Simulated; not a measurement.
# CH5AlBF: single points with varied inputs

How do the results and run time of CH5AlBF respond when the settings are drawn wide?

The runs use an electronic-structure code, Gaussian basis; the settings change from run to run.

**1. The relaxed structure**

An earlier PBE0-D4 in a triple-zeta def2 set relaxation fixed the geometry.

SMILES `C[B](F)[AlH2]`, 9 atoms, charge 0, spin multiplicity 1.

Atoms are counted from 1 here; the program's logs count them from 0.

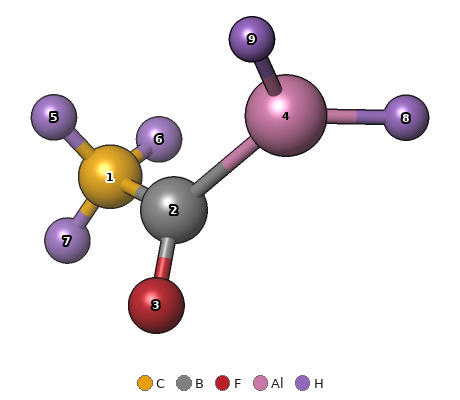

The geometry (carbon amber, boron grey, fluorine red, aluminium pink, hydrogen purple); atoms are numbered from 1 in the order of the file.

**2. B2GP-PLYP/cc-pVTZ-DK**

This run has atoms shaken by 0.15 Å, finite nuclei.

in.yaml reads:

```yaml
crystal:
  periodic: [false, false, false]
  atoms:
    - {symbol: C, position_ang: [0.479793, 1.226156, -0.502543]}
    - {symbol: B, position_ang: [0.236080, -0.334234, -0.597518]}
    - {symbol: F, position_ang: [0.819693, -1.080161, -1.732714]}
    - {symbol: Al, position_ang: [-0.761732, -1.458455, 1.100313]}
    - {symbol: H, position_ang: [-0.580755, 1.352876, -0.689405]}
    - {symbol: H, position_ang: [0.770292, 1.701988, 0.321556]}
    - {symbol: H, position_ang: [1.308116, 1.443398, -1.366953]}
    - {symbol: H, position_ang: [0.034891, -1.536816, 2.565700]}
    - {symbol: H, position_ang: [-2.296480, -1.632407, 1.030710]}
basis:
  gaussian: {orbitals: cc-pVTZ-DK, nuclear_model: gaussian}
hamiltonian: {xc: {name: B2GP-PLYP}}
output: {forces: true}
```

The run is started by

```sh
dft run in.yaml --threads 2 --pin off --events-out ev --progress --plain --max-ram 4352MiB
```

Output:

```text
Functional definition: B2GP-PLYP
  name "B2GP-PLYP"
  cite "Karton, Tarnopolsky, Lamère, Schatz & Martin, J. Phys. Chem. A 112, 12868 (2008) doi:10.1021/jp801805p"
  cite "Becke, Phys. Rev. A 38, 3098 (1988) doi:10.1103/PhysRevA.38.3098"
  cite "Lee, Yang & Parr, Phys. Rev. B 37, 785 (1988) doi:10.1103/PhysRevB.37.785"
  parameter a = 0.65
  parameter c = 0.36
  exchange = (1 - a)*b88_x + a*exact_x
  correlation = (1 - c)*lyp_c + c*(mp2_os + mp2_ss)
1130 factors; integrals over basis functions are off by at most 1.3e-3 eV
mean field evaluation 1: about -11105.7107 eV, gradient 4.2e1 eV
mean field evaluation 2: about -11105.8036 eV, gradient 4.2e1 eV
mean field evaluation 4: about -11109.4654 eV, gradient 4.4e0 eV
mean field evaluation 8: about -11109.5119 eV, gradient 2.5e-1 eV
mean field evaluation 16: about -11109.5121 eV, gradient 8.4e-5 eV
mean field -11109.51212277 eV, -408.2670402139 hartree, gradient 1.9e-6 eV, S^2 0.000000; 0 other end points of the search recorded, 0 dependent functions left out
8 core orbitals not correlated: weight in the atoms' cores, before any rotation towards them, 1.000 or more for the frozen orbitals, at most 0.000 for the correlated occupied ones
reference -11109.51226127 eV, -408.2670453037 hartree; 11, 11 occupied and 175, 175 virtual orbitals, 1130 factors
second order -19.04360681 eV of doubles, -0.00000000 eV of singles
the calculation of the forces begins
Total energy: -11116.36795972 eV, -408.5189875749 hartree
Relativity: scalar
Atom 0 at     0.479793     1.226156    -0.502543 Å, force     1.545744    -3.407101    -5.686304 eV/Å
Atom 1 at     0.236080    -0.334234    -0.597518 Å, force     2.157046    -2.211830    -0.639674 eV/Å
Atom 2 at     0.819693    -1.080161    -1.732714 Å, force    -1.642033     2.163757     2.662807 eV/Å
Atom 3 at    -0.761732    -1.458455     1.100313 Å, force     1.044551     1.042961     0.020140 eV/Å
Atom 4 at    -0.580755     1.352876    -0.689405 Å, force    -0.337801     1.390660    -0.764131 eV/Å
Atom 5 at     0.770292     1.701988     0.321556 Å, force     0.834881     1.475054     3.537326 eV/Å
Atom 6 at     1.308116     1.443398    -1.366953 Å, force    -2.667376     0.063239     1.708070 eV/Å
Atom 7 at     0.034891    -1.536816     2.565700 Å, force    -0.440466    -0.170544    -0.934838 eV/Å
Atom 8 at    -2.296480    -1.632407     1.030710 Å, force    -0.494546    -0.346195     0.096604 eV/Å
Dipole moment:    -0.078927     0.130892     0.146441 e Å
```

Wall time 14 s (2 threads of Arm Neoverse V1, shared host); peak memory 0.6 GiB.

Largest force 6.807 eV/Å, dipole 1.02 D.

**3. wPBEh/cc-pVTZ-DK**

Set apart from the defaults: a grid of angular degree 11.

in.yaml reads:

```yaml
crystal:
  periodic: [false, false, false]
  atoms:
    - {symbol: C, position_ang: [0.470176, 1.237878, -0.633600]}
    - {symbol: B, position_ang: [0.330411, -0.311399, -0.480750]}
    - {symbol: F, position_ang: [0.903468, -1.068137, -1.426011]}
    - {symbol: Al, position_ang: [-0.734906, -1.346903, 1.097651]}
    - {symbol: H, position_ang: [-0.514192, 1.649882, -0.894529]}
    - {symbol: H, position_ang: [0.744967, 1.717940, 0.311013]}
    - {symbol: H, position_ang: [1.179596, 1.536414, -1.410282]}
    - {symbol: H, position_ang: [0.002012, -1.798241, 2.437142]}
    - {symbol: H, position_ang: [-2.292933, -1.663733, 0.982267]}
basis:
  gaussian: {orbitals: cc-pVTZ-DK, final_grid: {core_spheres: 5, valence_spheres: 4, degree: 11}}
hamiltonian: {xc: {name: wPBEh}}
output: {forces: true}
```

Same command.

Output:

```text
Functional definition: wPBEh
  name "wPBEh"
  cite "Heyd, Scuseria & Ernzerhof, J. Chem. Phys. 118, 8207 (2003) doi:10.1063/1.1564060"
  cite "Krukau, Vydrov, Izmaylov & Scuseria, J. Chem. Phys. 125, 224106 (2006) doi:10.1063/1.2404663"
  cite "Heyd & Scuseria, J. Chem. Phys. 120, 7274 (2004) doi:10.1063/1.1668634"
  cite "Ernzerhof & Perdew, J. Chem. Phys. 109, 3313 (1998) doi:10.1063/1.476928"
  cite "Perdew, Burke & Ernzerhof, Phys. Rev. Lett. 77, 3865 (1996) doi:10.1103/PhysRevLett.77.3865"
  parent pbe
  parameter a = 0.25
  parameter omega = 0.11/bohr
  exchange = wpbe_x - a*pbe_x_sr(omega) + a*exact_x_sr(omega)
  correlation = pbe_c
1120 factors; their error is unknown
109 factors; integrals over basis functions are off by at most 7.7e-7 eV
mean field evaluation 1: about -11112.5315 eV, gradient 5.4e1 eV
mean field evaluation 2: about -11109.8300 eV, gradient 6.1e1 eV
mean field evaluation 4: about -11118.7004 eV, gradient 3.7e0 eV
mean field evaluation 8: about -11118.7441 eV, gradient 6.8e-2 eV
mean field evaluation 16: about -11118.7906 eV, gradient 1.0e-4 eV
mean field -11118.79055736 eV, -408.6080163959 hartree, gradient 3.8e-5 eV, S^2 0.000000; 0 other end points of the search recorded, 0 dependent functions left out
the calculation of the forces begins
reference -11118.79061514 eV, -408.6080185195 hartree; 19, 19 occupied and 175, 175 virtual orbitals, 1120 factors
Total energy: -11118.79061514 eV, -408.6080185195 hartree
Relativity: scalar
Atom 0 at     0.470176     1.237878    -0.633600 Å, force     0.031979    -0.033800    -0.052342 eV/Å
Atom 1 at     0.330411    -0.311399    -0.480750 Å, force     0.023520     0.007913    -0.064115 eV/Å
Atom 2 at     0.903468    -1.068137    -1.426011 Å, force    -0.034321     0.059432     0.090033 eV/Å
Atom 3 at    -0.734906    -1.346903     1.097651 Å, force     0.014292    -0.011404    -0.028480 eV/Å
Atom 4 at    -0.514192     1.649882    -0.894529 Å, force    -0.005706     0.056622     0.023514 eV/Å
Atom 5 at     0.744967     1.717940     0.311013 Å, force     0.009056     0.047151    -0.029782 eV/Å
Atom 6 at     1.179596     1.536414    -1.410282 Å, force    -0.029907    -0.081684     0.047557 eV/Å
Atom 7 at     0.002012    -1.798241     2.437142 Å, force     0.019634    -0.016476     0.024350 eV/Å
Atom 8 at    -2.292933    -1.663733     0.982267 Å, force    -0.028549    -0.027753    -0.010736 eV/Å
Dipole moment:    -0.004334     0.263911     0.004847 e Å
```

Wall time 3.7 s (2 threads of Arm Neoverse V1, shared host); peak memory 0.4 GiB.

Largest force 0.113 eV/Å, dipole 1.27 D.

**4. B3LYP5/STO-3G**

Options: charge +1, multiplicity 2, restricted open-shell orbitals.

Edit in.yaml of step 3 so:

```diff
@@ -13,4 +13,5 @@
 basis:
-  gaussian: {orbitals: cc-pVTZ-DK, final_grid: {core_spheres: 5, valence_spheres: 4, degree: 11}}
-hamiltonian: {xc: {name: wPBEh}}
-output: {forces: true}
+  gaussian: {orbitals: STO-3G}
+total_charge: 1
+magnetization: {spin_polarized: false, initial_magnetization: 1}
+hamiltonian: {xc: {name: B3LYP5}}
```

Same command.

Output:

```text
Functional definition: B3LYP5
  name "B3LYP5"
  cite "Stephens, Devlin, Chabalowski & Frisch, J. Phys. Chem. 98, 11623 (1994) doi:10.1021/j100096a001"
  cite "Becke, Phys. Rev. A 38, 3098 (1988) doi:10.1103/PhysRevA.38.3098"
  cite "Lee, Yang & Parr, Phys. Rev. B 37, 785 (1988) doi:10.1103/PhysRevB.37.785"
  cite "Vosko, Wilk & Nusair, Can. J. Phys. 58, 1200 (1980) doi:10.1139/p80-159"
  parameter a0 = 0.2
  parameter ax = 0.72
  parameter ac = 0.81
  exchange = (1 - a0 - ax)*slater_x + ax*b88_x + a0*exact_x
  correlation = (1 - ac)*vwn5_c + ac*lyp_c
366 factors; integrals over basis functions are off by at most 1.1e-4 eV
mean field evaluation 1: about -10955.1591 eV, gradient 3.0e1 eV
mean field evaluation 2: about -10955.1090 eV, gradient 3.0e1 eV
mean field evaluation 4: about -10958.3405 eV, gradient 1.2e1 eV
mean field evaluation 8: about -10958.8509 eV, gradient 1.4e-1 eV
mean field evaluation 16: about -10958.8509 eV, gradient 1.1e-5 eV
mean field -10958.85093622 eV, -402.7303437302 hartree, gradient 1.1e-5 eV, S^2 0.750000; 0 other end points of the search recorded, 0 dependent functions left out
reference -10958.85112015 eV, -402.7303504896 hartree; 19, 18 occupied and 10, 11 virtual orbitals, 366 factors
Total energy: -10958.85112015 eV, -402.7303504896 hartree
```

Wall time 1 s (2 threads of Arm Neoverse V1, shared host).

**5. SVWN5/cc-pVTZ**

Edit in.yaml of step 4 so:

```diff
@@ -13,5 +13,3 @@
 basis:
-  gaussian: {orbitals: STO-3G}
-total_charge: 1
-magnetization: {spin_polarized: false, initial_magnetization: 1}
-hamiltonian: {xc: {name: B3LYP5}}
+  gaussian: {orbitals: cc-pVTZ}
+hamiltonian: {xc: {name: SVWN5}}
```

Launched as before.

Output:

```text
Functional definition: SVWN5
  name "SVWN5"
  cite "Dirac, Proc. Camb. Phil. Soc. 26, 376 (1930) doi:10.1017/S0305004100016108"
  cite "Slater, Phys. Rev. 81, 385 (1951) doi:10.1103/PhysRev.81.385"
  cite "Vosko, Wilk & Nusair, Can. J. Phys. 58, 1200 (1980) doi:10.1139/p80-159"
  exchange = slater_x
  correlation = vwn5_c
1095 factors; their error is unknown
mean field evaluation 1: about -11036.9446 eV, gradient 6.6e1 eV
mean field evaluation 2: about -11001.6909 eV, gradient 1.1e2 eV
mean field evaluation 4: about -11046.3143 eV, gradient 1.1e1 eV
mean field evaluation 8: about -11046.7128 eV, gradient 6.4e-2 eV
mean field evaluation 16: about -11046.6835 eV, gradient 3.4e-5 eV
mean field -11046.68354129 eV, -405.9581324314 hartree, gradient 3.4e-5 eV, S^2 0.000000; 0 other end points of the search recorded, 0 dependent functions left out
reference -11046.68358781 eV, -405.9581341409 hartree; 19, 19 occupied and 175, 175 virtual orbitals, 1095 factors
Total energy: -11046.68358781 eV, -405.9581341409 hartree
```

It took 1.3 s on 2 threads of Arm Neoverse V1, shared host.

**6. B2GP-PLYP/6-31G**

This run has coordinates scaled by 1.25, the search for lower states set to full.

in.yaml reads:

```yaml
crystal:
  periodic: [false, false, false]
  atoms:
    - {symbol: C, position_ang: [0.587720, 1.547347, -0.792000]}
    - {symbol: B, position_ang: [0.413013, -0.389249, -0.600938]}
    - {symbol: F, position_ang: [1.129335, -1.335171, -1.782513]}
    - {symbol: Al, position_ang: [-0.918632, -1.683629, 1.372064]}
    - {symbol: H, position_ang: [-0.642740, 2.062353, -1.118161]}
    - {symbol: H, position_ang: [0.931208, 2.147425, 0.388766]}
    - {symbol: H, position_ang: [1.474495, 1.920518, -1.762853]}
    - {symbol: H, position_ang: [0.002515, -2.247801, 3.046428]}
    - {symbol: H, position_ang: [-2.866166, -2.079666, 1.227834]}
basis:
  gaussian: {orbitals: 6-31G}
hamiltonian: {xc: {name: B2GP-PLYP}}
scf: {lower_state_search: full}
```

The command is unchanged.

Output:

```text
Functional definition: B2GP-PLYP
  name "B2GP-PLYP"
  cite "Karton, Tarnopolsky, Lamère, Schatz & Martin, J. Phys. Chem. A 112, 12868 (2008) doi:10.1021/jp801805p"
  cite "Becke, Phys. Rev. A 38, 3098 (1988) doi:10.1103/PhysRevA.38.3098"
  cite "Lee, Yang & Parr, Phys. Rev. B 37, 785 (1988) doi:10.1103/PhysRevB.37.785"
  parameter a = 0.65
  parameter c = 0.36
  exchange = (1 - a)*b88_x + a*exact_x
  correlation = (1 - c)*lyp_c + c*(mp2_os + mp2_ss)
626 factors; integrals over basis functions are off by at most 2.5e-4 eV
mean field evaluation 1: about -11081.7970 eV, gradient 3.4e1 eV
mean field evaluation 2: about -11081.7927 eV, gradient 3.4e1 eV
mean field evaluation 4: about -11084.7879 eV, gradient 3.2e0 eV
mean field evaluation 8: about -11084.8506 eV, gradient 3.3e-1 eV
mean field evaluation 16: about -11084.8516 eV, gradient 5.3e-5 eV
mean field -11084.85159055 eV, -407.3607823703 hartree, gradient 4.3e-6 eV, S^2 0.000000; 0 other end points of the search recorded, 0 dependent functions left out
8 core orbitals not correlated: weight in the atoms' cores, before any rotation towards them, 1.000 or more for the frozen orbitals, at most 0.000 for the correlated occupied ones
reference -11084.85172162 eV, -407.3607871873 hartree; 11, 11 occupied and 31, 31 virtual orbitals, 626 factors
second order -11.31658130 eV of doubles, -0.00000000 eV of singles
Total energy: -11088.92569089 eV, -407.5105027965 hartree
```

Run time: 1.2 s. Hardware: 2 threads of Arm Neoverse V1, shared host.

**7. BLYP/cc-pVDZ**

This run has coordinates scaled by 0.96, D3(BJ) with three-body dispersion.

in.yaml reads:

```yaml
crystal:
  periodic: [false, false, false]
  atoms:
    - {symbol: C, position_ang: [0.451369, 1.188363, -0.608256]}
    - {symbol: B, position_ang: [0.317194, -0.298943, -0.461520]}
    - {symbol: F, position_ang: [0.867329, -1.025412, -1.368970]}
    - {symbol: Al, position_ang: [-0.705510, -1.293027, 1.053745]}
    - {symbol: H, position_ang: [-0.493624, 1.583887, -0.858747]}
    - {symbol: H, position_ang: [0.715168, 1.649222, 0.298573]}
    - {symbol: H, position_ang: [1.132412, 1.474957, -1.353871]}
    - {symbol: H, position_ang: [0.001932, -1.726311, 2.339657]}
    - {symbol: H, position_ang: [-2.201215, -1.597183, 0.942977]}
basis:
  gaussian: {orbitals: cc-pVDZ}
hamiltonian: {xc: {name: BLYP}, dispersion: d3bjatm}
output: {forces: true}
```

The command is unchanged.

Output:

```text
Functional definition: BLYP
  name "BLYP"
  cite "Becke, Phys. Rev. A 38, 3098 (1988) doi:10.1103/PhysRevA.38.3098"
  cite "Lee, Yang & Parr, Phys. Rev. B 37, 785 (1988) doi:10.1103/PhysRevB.37.785"
  parameter beta = 0.0042
  parameter a = 0.04918
  parameter b = 0.132
  parameter c = 0.2533
  parameter d = 0.349
  exchange = b88_x(beta = beta)
  correlation = lyp_c(a = a, b = b, c = c, d = d)
1013 factors; their error is unknown
mean field evaluation 1: about -11098.2008 eV, gradient 6.1e1 eV
mean field evaluation 2: about -11068.5578 eV, gradient 1.0e2 eV
mean field evaluation 4: about -11106.9784 eV, gradient 8.3e0 eV
mean field evaluation 8: about -11107.2079 eV, gradient 3.0e-1 eV
mean field evaluation 16: about -11107.1556 eV, gradient 3.0e-4 eV
mean field -11107.15561992 eV, -408.1804403317 hartree, gradient 1.5e-5 eV, S^2 0.000000; 0 other end points of the search recorded, 0 dependent functions left out
the calculation of the forces begins
reference -11107.15597683 eV, -408.1804534478 hartree; 19, 19 occupied and 66, 66 virtual orbitals, 1013 factors
Total energy: -11107.45611361 eV, -408.1914832709 hartree
Atom 0 at     0.451369     1.188363    -0.608256 Å, force     0.117287    -0.180343     0.113724 eV/Å
Atom 1 at     0.317194    -0.298943    -0.461520 Å, force    -1.239454     0.444866     1.992648 eV/Å
Atom 2 at     0.867329    -1.025412    -1.368970 Å, force     1.659954    -2.339933    -2.739714 eV/Å
Atom 3 at    -0.705510    -1.293027     1.053745 Å, force     0.048541     0.102521    -0.075536 eV/Å
Atom 4 at    -0.493624     1.583887    -0.858747 Å, force    -2.009859     0.868524    -0.512740 eV/Å
Atom 5 at     0.715168     1.649222     0.298573 Å, force     0.543459     1.050292     1.956609 eV/Å
Atom 6 at     1.132412     1.474957    -1.353871 Å, force     1.492197     0.651880    -1.646010 eV/Å
Atom 7 at     0.001932    -1.726311     2.339657 Å, force     0.484024    -0.345139     0.954389 eV/Å
Atom 8 at    -2.201215    -1.597183     0.942977 Å, force    -1.096150    -0.252667    -0.043371 eV/Å
Dipole moment:     0.033662     0.238477    -0.059912 e Å
```

It took 1.4 s on 2 threads of Arm Neoverse V1, shared host.

Largest force 3.967 eV/Å, dipole 1.19 D.

**8. SVWN5/6-31G**

This run has charge -1, multiplicity 2, atoms shaken by 0.08 Å, the search for lower states set to full.

in.yaml reads:

```yaml
crystal:
  periodic: [false, false, false]
  atoms:
    - {symbol: C, position_ang: [0.500616, 1.234480, -0.842967]}
    - {symbol: B, position_ang: [0.373592, -0.253299, -0.498104]}
    - {symbol: F, position_ang: [0.973713, -1.046199, -1.473292]}
    - {symbol: Al, position_ang: [-0.734813, -1.215414, 1.085032]}
    - {symbol: H, position_ang: [-0.699542, 1.558227, -0.794376]}
    - {symbol: H, position_ang: [0.705415, 1.816042, 0.231534]}
    - {symbol: H, position_ang: [1.267424, 1.499538, -1.448871]}
    - {symbol: H, position_ang: [-0.057901, -1.693903, 2.594453]}
    - {symbol: H, position_ang: [-2.383764, -1.606943, 0.956780]}
basis:
  gaussian: {orbitals: 6-31G}
total_charge: -1
magnetization: {spin_polarized: true, initial_magnetization: 1}
hamiltonian: {xc: {name: SVWN5}}
scf: {lower_state_search: full}
output: {forces: true}
```

Launched as before.

Output:

```text
Functional definition: SVWN5
  name "SVWN5"
  cite "Dirac, Proc. Camb. Phil. Soc. 26, 376 (1930) doi:10.1017/S0305004100016108"
  cite "Slater, Phys. Rev. 81, 385 (1951) doi:10.1103/PhysRev.81.385"
  cite "Vosko, Wilk & Nusair, Can. J. Phys. 58, 1200 (1980) doi:10.1139/p80-159"
  exchange = slater_x
  correlation = vwn5_c
626 factors; integrals over basis functions are off by at most 2.0e-4 eV
mean field evaluation 1: about -11036.1998 eV, gradient 3.5e1 eV
mean field evaluation 2: about -11036.1836 eV, gradient 3.5e1 eV
mean field evaluation 4: about -11041.1777 eV, gradient 1.0e1 eV
mean field evaluation 8: about -11041.9647 eV, gradient 6.8e-1 eV
mean field evaluation 16: about -11041.9655 eV, gradient 2.1e-4 eV
mean field evaluation 32: about -11035.8691 eV, gradient 3.2e1 eV
mean field evaluation 64: about -11041.9655 eV, gradient 6.7e-6 eV
mean field -11041.96551358 eV, -405.7847481109 hartree, gradient 1.4e-5 eV, S^2 0.752028; 6 other end points of the search recorded, 0 dependent functions left out
the calculation of the forces begins
reference -11041.96555729 eV, -405.7847497174 hartree; 20, 19 occupied and 30, 31 virtual orbitals, 626 factors
Total energy: -11041.96555729 eV, -405.7847497174 hartree
Atom 0 at     0.500616     1.234480    -0.842967 Å, force    -4.531991     1.216814     6.548264 eV/Å
Atom 1 at     0.373592    -0.253299    -0.498104 Å, force    -0.358776    -0.875177     0.119151 eV/Å
Atom 2 at     0.973713    -1.046199    -1.473292 Å, force     0.287691    -0.261472    -0.165204 eV/Å
Atom 3 at    -0.734813    -1.215414     1.085032 Å, force    -0.208385    -0.109369     0.594696 eV/Å
Atom 4 at    -0.699542     1.558227    -0.794376 Å, force     2.658743    -0.373421    -1.189167 eV/Å
Atom 5 at     0.705415     1.816042     0.231534 Å, force    -0.160941    -1.378955    -2.078219 eV/Å
Atom 6 at     1.267424     1.499538    -1.448871 Å, force     2.050626     1.466322    -3.194521 eV/Å
Atom 7 at    -0.057901    -1.693903     2.594453 Å, force    -0.176004     0.199230    -0.586221 eV/Å
Atom 8 at    -2.383764    -1.606943     0.956780 Å, force     0.439037     0.116029    -0.048778 eV/Å
Dipole moment:     0.721999     0.915627    -1.051084 e Å
```

Wall time 2.1 s (2 threads of Arm Neoverse V1, shared host).

Largest force 8.056 eV/Å, ⟨S²⟩ 0.752.

(Continued in part 2 of 2.)
